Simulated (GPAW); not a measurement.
Consider O on a N site in YN.

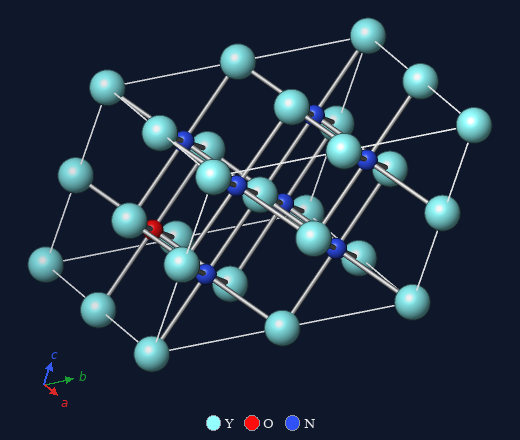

The structure (yttrium teal, oxygen red, nitrogen blue). Bonds to atoms that aren't drawn are left out. Some periodic images of atoms are drawn too.

```
Y O N
1.0
     0.00000    4.87700    4.87700
     4.87700    0.00000    4.87700
     4.87700    4.87700    0.00000
Y O N
8 1 7
Cartesian
  9.7444 4.8768 4.8783
  7.3095 7.3132 9.7265
  7.3083 9.7332 7.3153
  9.7215 7.3142 7.3155
  4.8962 7.3164 7.3154
  7.3060 4.8993 7.3163
  7.3090 7.3140 4.9086
  4.8695 4.8761 4.8782
  2.4292 2.4398 2.4392
  4.8698 4.8759 2.4399
  4.8702 2.4378 4.8766
  2.4322 4.8757 4.8779
  7.3089 4.8760 4.8773
  4.8707 7.3146 4.8780
  4.8698 4.8769 7.3166
  7.3061 7.3159 7.3162
```

Absorber: atom 9, with 5 Y at 2.46 Å and 1 Y at 2.47 Å (octahedral; the defect atom itself). Method: GPAW, PBE, excited-electron core hole (neutral cell), 16-atom cell with 6.9 Å between holes, 4×4×4 k points, dipole transitions, Gaussian full width 0.9 eV up to 4 eV, rising linearly to 3.5 eV at 25 eV.

Q: Predict the near-edge structure at the O K edge.

Main maxima up to 24 eV above the zero (height): 2.8 eV (2.49), 6.7 eV (1.95), 10.5 eV (0.86) and 21.7 eV (1.89). A K edge sees empty p states; the first features are O p mixed into the empty d states of the Y neighbours, and the broad ones above probably into the cations' higher empty bands. The total-energy difference is 530.64 eV. The functional leaves an error of a few eV in such absolute values.

The O K spectrum (energy from the lowest empty level; intensity scaled to a mean of 1 over the first 20 eV):

```csv
E (eV),intensity
-2.0,0.00
-0.5,0.09
1.0,1.35
2.5,2.38
4.0,1.44
5.5,1.09
7.0,1.84
8.5,0.77
10.0,0.78
11.5,0.61
13.0,0.42
14.5,0.41
16.0,0.28
17.5,0.72
19.0,1.13
20.5,1.68
22.0,1.87
23.5,1.35
25.0,0.65
26.5,0.43
```

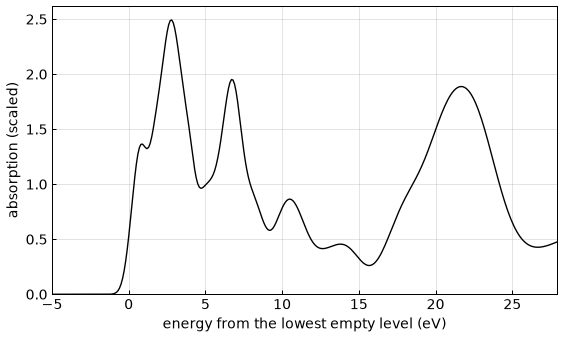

The O K edge.

The hole lies in one spin channel, while the script sums the empty states of both and takes the lower zero; where the two channels are split, this blurs and shifts the curve. The cell shows no gap over 0.35 eV; the host's own band filling, the defect's levels or the functional may be the cause. The starting moments shrank to 0.00 μB or less, so this is hardly a magnetic state. In so small a cell the defects form an ordered array, and no site is far from one. The mesh is coarse (0.28 Å⁻¹ between points), so small maxima may be mesh ripples. Lifetime broadening is put in by hand, and intensities beyond about 20 eV depend on it and on the partial waves.

Run times and hardware (GPAW, PBE, spin-polarised, Y8N7O, 16 atoms, cutoff 450 eV), all on 4 MPI ranks of Arm Neoverse V1, shared host:

| run | k-mesh | spectrum's k-mesh | empty bands | core hole | wall time |
| --- | --- | --- | --- | --- | --- |
| SCF | 2×2×2 | – | – | – | 93 s |
| core-level spectrum | 3×3×3 | 4×4×4 | 150 | XCH | 13 min |

[Banner, clock and machine lines of the logs are left out without a mark of their own.]

[Logs are printed without paths, hosts, clocks, repeated set-up lines and the standing remarks that a program may print on its own settings, such as how far it seeks lower states.]

[Hosts, paths, dates, database ids (printed as entryN), source tags and the programs' standing remarks are cut or masked in the printed files.]

[Lists of maxima count a maximum above −3 eV only where it reaches 4 % of the highest in the window and stands out from its surroundings by 2 % of it (1.5 % where it reaches 55 %); shoulders and weaker maxima are passed over, and of the rest the first, up to two pre-edge ones and the few strongest are named.]
